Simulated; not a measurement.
**Al2O3: 6 runs along one coordinate**

System: Al2O3 (R3m, 5 atoms in the cell).
Method: DFT PBE, scalar-relativistic, plane waves, PAW, PAW set soft_1, no spin polarisation.

The 6 runs differ only in the geometry, by an even scaling of the cell at fixed fractional positions. The structure derives from a Materials Project entry.

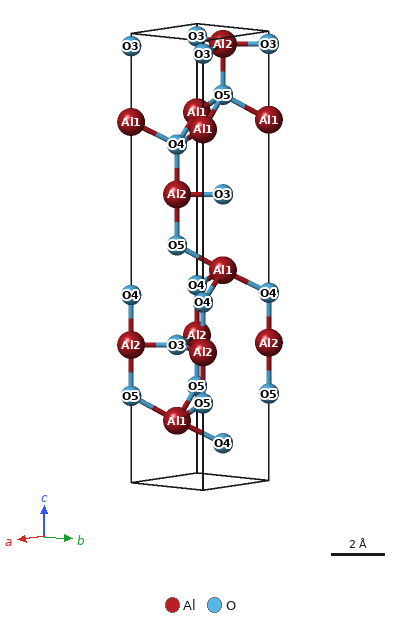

Figure 1. The structure of run 4 (ball-and-stick view of the cell 3 times as large as that of the calculation, set on its symmetry axes, seen at an oblique angle; atoms are numbered from 1 in the order of the input).

## Input of run 4
```yaml
crystal:
  lattice:
    - [1.5305710102, 0.8836755847, 5.8865068217]
    - [-1.5305710102, 0.8836755847, 5.8865068217]
    - [0.0, -1.7673511695, 5.8865068217]
  atoms:
    - { symbol: Al, position: [0.8030306977, 0.8030306977, 0.8030306977] }
    - { symbol: Al, position: [0.3067749884, 0.3067749884, 0.3067749884] }
    - { symbol: O, position: [0.97183284, 0.97183284, 0.97183284] }
    - { symbol: O, position: [0.4178835505, 0.4178835505, 0.4178835505] }
    - { symbol: O, position: [0.1934781351, 0.1934781351, 0.1934781351] }
basis:
  ecutwfc: 520.0
kpoints:
  mp_grid: { grid: [9, 9, 9] }
hamiltonian:
  xc: pbe
  pseudopotentials: { kind: paw, paw: { folder: soft_1 } }
scf:
  occupations: { method: gaussian, width: 0.05 }
output:
  forces: true
  stress: true
  eigenvalues: true
```

Command:
```bash
dft run input.yaml --threads 1 --pin off --max-ram 2048MiB --backend cpu --events-out ev --progress --plain --runs-dir out
```

Lattice vectors (Å) and fractional positions of run 4:
```
   1.530571    0.883676    5.886507
  -1.530571    0.883676    5.886507
   0.000000   -1.767351    5.886507
Al  0.803031  0.803031  0.803031
Al  0.306775  0.306775  0.306775
O   0.971833  0.971833  0.971833
O   0.417884  0.417884  0.417884
O   0.193478  0.193478  0.193478
```

Run 2 differs from it as follows:
```diff
-    - [1.5305710102, 0.8836755847, 5.8865068217]
-    - [-1.5305710102, 0.8836755847, 5.8865068217]
-    - [0.0, -1.7673511695, 5.8865068217]
+    - [1.4897625081, 0.8601147851, 5.7295591699]
+    - [-1.4897625081, 0.8601147851, 5.7295591699]
+    - [0.0, -1.7202295701, 5.7295591699]
```

## Results, with one run withheld

```tsv
run	volume per atom (Å³)	free energy per atom, from the lowest run given (meV)	pressure (GPa)	gap on the mesh (eV)
1	8.562	46.02	21.12	4.66
2	8.810	?	?	?
3	9.306	0.00	0.11	3.94
4	9.554	4.04	−5.22	3.71
5	9.802	15.81	−9.88	3.50
6	10.050	34.32	−13.96	3.29
```

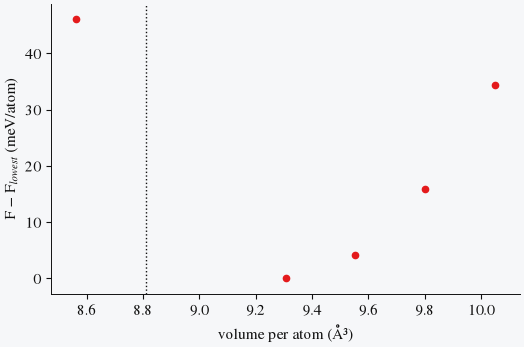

Figure 2. Free energy per atom of the runs given; the dotted line marks run 2.

What should run 2 give?

A cubic polynomial in V^(−2/3) (the Birch–Murnaghan form), fitted to the 5 runs given, misses them by under 0.01 meV per atom. With x = V^(−2/3) − 0.22402 Å⁻², it reads F = 1.0127 − 1052.8 x + 2.7263e+05 x² + 14182 x³ (meV per atom). At run 2 it gives 19.62 meV per atom, and the run itself gives 19.64. The slope of the fit gives a pressure −dF/dV of 13.16 GPa there, and the run prints 13.16 GPa. The fit has its minimum at 9.311 Å³ per atom, where V d²F/dV² gives 213 GPa. Cell shape and fractional positions are held, so this is the stiffness under even scaling; the relaxed bulk modulus wasn't computed. The gap on the mesh goes, without turning, from 4.66 eV in run 1 to 3.29 eV in run 6; run 2 has 4.41 eV. These are gaps of this functional on this mesh, which can miss the band edges; they aren't the measured gap.

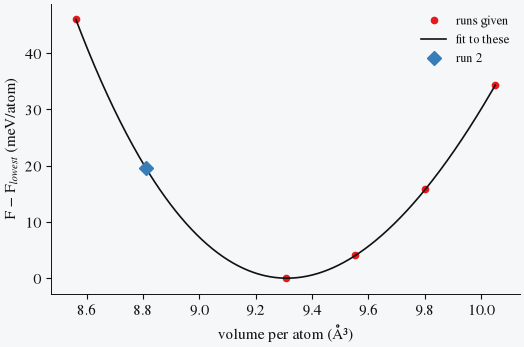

Figure 3. The fit and the withheld run.

## Output, shortened to warnings, some set-up lines, iterations and results (run 2)
```
Basis set: ecut = 520 eV, 1221 PW (Γ), FFT grids on a1−a3, a2−a3, a3, exchange–correlation on 48×48×90 points (8 copies of the dense FFT grid, shifted against one another)
Symmetry: 6 space group operations
k-points: 85 of 729 (time reversal used)
Initial density: superposition of atomic densities (chi_scale 0.1, normalization cell, long waves kept (reshape's long-wave potential 0.03 eV rms))
[...]
SCF iter   1: F=—  HF=-2786.532588 eV  |F-HF|=—  |Δ(HF+E_count)|=         —  Δρ=1.41e-1  dr2=8.24e0  ethr=3.10e-3  ⟨swp⟩=6.2  Hψ=8091  notcnv=0
SCF iter   2: F=—  HF=-2784.272101 eV  |F-HF|=—  |Δ(HF+E_count)|=    2.26e0  Δρ=3.56e-2  dr2=3.52e-1  ethr=3.10e-3  ⟨swp⟩=2.9  Hψ=3689  notcnv=0  defer=85
SCF iter   3: F=—  HF=-2784.229956 eV  |F-HF|=—  |Δ(HF+E_count)|=   4.21e-2  Δρ=1.43e-2  dr2=5.25e-2  ethr=1.47e-3  ⟨swp⟩=2.1  Hψ=1703  notcnv=0  defer=85
SCF iter   4: F=—  HF=-2784.232474 eV  |F-HF|=—  |Δ(HF+E_count)|=   2.52e-3  Δρ=1.27e-3  dr2=4.73e-4  ethr=2.19e-4  ⟨swp⟩=3.0  Hψ=2721  notcnv=0  defer=85
SCF iter   5: F=—  HF=-2784.232437 eV  |F-HF|=—  |Δ(HF+E_count)|=   3.74e-5  Δρ=3.66e-4  dr2=2.28e-5  ethr=1.97e-6  ⟨swp⟩=2.0  Hψ=2125  notcnv=0
SCF iter   6: F=—  HF=-2784.232522 eV  |F-HF|=—  |Δ(HF+E_count)|=   8.49e-5  Δρ=8.37e-5  dr2=2.10e-6  ethr=9.50e-8  ⟨swp⟩=2.0  Hψ=2125  notcnv=0
SCF iter   7: F=-2784.232521 eV  HF=-2784.232521 eV  |F-HF|=5.25e-8  |Δ(HF+E_count)|=   4.15e-7  Δρ=1.83e-5  dr2=9.15e-8  ethr=4.17e-10  ⟨swp⟩=3.9  Hψ=6996  notcnv=0
SCF 1 converged in 7 iterations: F = -2784.232521 eV  dr2 = 9.15e-8
SCF converged after 7 iterations
Free energy (F): -2784.232521 eV
Harris-Foulkes:  -2784.232521 eV  (|F-HF|=5.25e-8)
Internal energy: -2784.232521 eV  (E = F + TS)
E sigma→0 (E₀):  -2784.232521 eV
Fermi energy:    10.312686 eV
--- Per-component energies (eV) ---
  E_band       = 24.072078
  E_kinetic    = 571.344132
  E_local      = -1015.361006  (includes V_loc(G=0)·N_el)
  E_nonlocal   = 177.054479
  E_hartree    = 385.869287
  E_xc         = -295.994123
  E_vxc        = -340.280333  (∫ρ·V_xc dr)
  E_paw        = -1429.810741  (= ΣΔE_a)
  E_vpaw       = -140.415066  (= ΣTr[D̂ρ^β])
  E_aug_tail   = 0.000663  (compensation charges beyond the density's cutoff)
  E_ewald      = -1177.335211
  E_smearing   = -0.000000  (= −TS)
  E_closure    = -0.000000  (closes the sum)
  Σ components = -2784.232521   (vs F -2784.232521, Δ=0.00e0)
--- Forces (eV/Å), atoms counted from 1 ---
  atom   1  Al     0.00000000     0.00000000     1.56430788
  atom   2  Al     0.00000000    -0.00000000    -0.77724258
  atom   3  O     -0.00000000     0.00000000     0.29401828
  atom   4  O      0.00000000    -0.00000000    -0.66268823
  atom   5  O      0.00000000    -0.00000000    -0.41834834
  max |Σ_I F_I| component: 4.70e-5 eV/Å
--- Stress (GPa, compression-positive) ---
       13.841722       0.000000       0.000000
        0.000000      13.841722      -0.000000
        0.000000      -0.000000      11.785177
  P = ⅓ Tr σ = 13.1562 GPa (131.562 kbar)
```

Run times: 6 timed runs behind this (PBE single point; inputs of 5 atoms) took 7.9 to 9.8 s of wall time each (median 8.1 s), on one thread of Intel Xeon Platinum 8259CL (Skylake/Cascade Lake). The hosts were shared, so the times are rough. The program was a development build.
